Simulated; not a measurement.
## BaO (Fm-3m): vibrational entropy S against temperature, fitted and tested on a withheld row

The database entry behind the starting cell differs from later determinations by our own check (about 0.7 % short), so it need not match the best structure at ambient conditions.

System: BaO (Fm-3m), 1 Ba and 1 O in the cell. Cell as run: a = 3.842, b = 3.842, c = 3.842 Å, angles 60.0, 60.0, 60.0°, 2 atoms. From the study “BaO (Fm-3m): phonons and vibrational spectra”.

Method: DFT LDA, scalar-relativistic, plane waves, PAW. Settings shared by all rows: cutoff 420 eV, 8×8×8 k-mesh, 4×4×4 q-mesh, fixed occupations. Without the field, the optical modes at Γ form one degenerate level at 86 cm⁻¹. With the macroscopic field of the longitudinal modes the top of the zone-centre spectrum lies at 405 cm⁻¹, against 86 cm⁻¹ without it. Spin-orbit coupling is left out, which can matter for the heavy elements here. These are harmonic frequencies at zero temperature: anharmonic shifts, linewidths and thermal expansion are left out.

Harmonic thermodynamic functions per atom, from the density of states. Interpolated from a 4×4×4 q mesh.

Results; the value marked ? is withheld:

```csv
temperature (K),vibrational entropy S (J/mol-atom/K)
0,0.00
50,4.67
100,13.57
200,27.18
300,36.42
400,43.28
500,48.69
600,?
700,56.94
800,60.24
900,63.16
1000,65.77
```

Q: Choose a law, fit it, and give the withheld vibrational entropy S (temperature = 600 K).

**Law.** At high temperature the harmonic entropy is S = 3R [ln(T/θ₀) + 1] + b/T², with kθ₀ the geometric mean of ħω, so S − 3R ln T is a straight line in 1/T² (3R = 24.943 J/(mol K), T in K). Only rows from 300 K up are used. In symbols, S − 3R ln T = c0 + c1 (10⁴/T²), with vibrational entropy S in J/mol-atom/K.

**Fit.** Least squares on 7 rows: the means are 0.0388556 for 10⁴/T² and -106.336 for S − 3R ln T; the sums about the means are Sxx = 0.00819644 and Sxy = 0.0555551. So c1 = Sxy/Sxx = 6.778 and c0 = -106.336 − c1 × 0.0388556 = -106.6.

```csv
temperature (K),10⁴/T²,S − 3R ln T,computed,fit,computed − fit
300,0.11111,-105.8517,36.42,36.425,-0.005
400,0.0625,-106.1675,43.28,43.271,0.009
500,0.04,-106.3235,48.69,48.685,0.005
700,0.020408,-106.4662,56.94,56.945,-0.005
800,0.015625,-106.4969,60.24,60.243,-0.003
900,0.012346,-106.5149,63.16,63.159,0.001
1000,0.01,-106.5329,65.77,65.771,-0.001
```

The intercept is 3R (1 − ln θ₀), so θ₀ = exp(1 − c0/3R) = 195 K, or 136 cm⁻¹.

**Prediction.** At temperature = 600 K, 10⁴/T² = 0.027778, the fit gives S − 3R ln T = -106.4117, so the law predicts 53.149 J/mol-atom/K. The computed value is 53.15 J/mol-atom/K, within one unit of its last digit of the prediction. The row lies between fitted rows, so this is an interpolation.

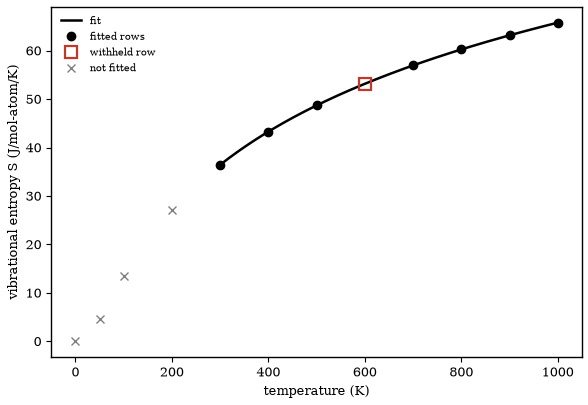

The rows, the fitted law and the withheld row.

Cost of the run (DFPT phonons, LDA, BaO, 2 atoms, k-mesh 8×8×8, cutoff 420 eV, q-mesh 4×4×4): 62 s of wall time on 4 threads of Arm Neoverse V1, shared host.

[Logs are printed without paths, hosts, clocks, repeated set-up lines and the standing remarks that a program may print on its own settings, such as how far it seeks lower states.]

[Hosts, paths, dates, database ids (printed as entryN), source tags and the programs' standing remarks are cut or masked in the printed files.]
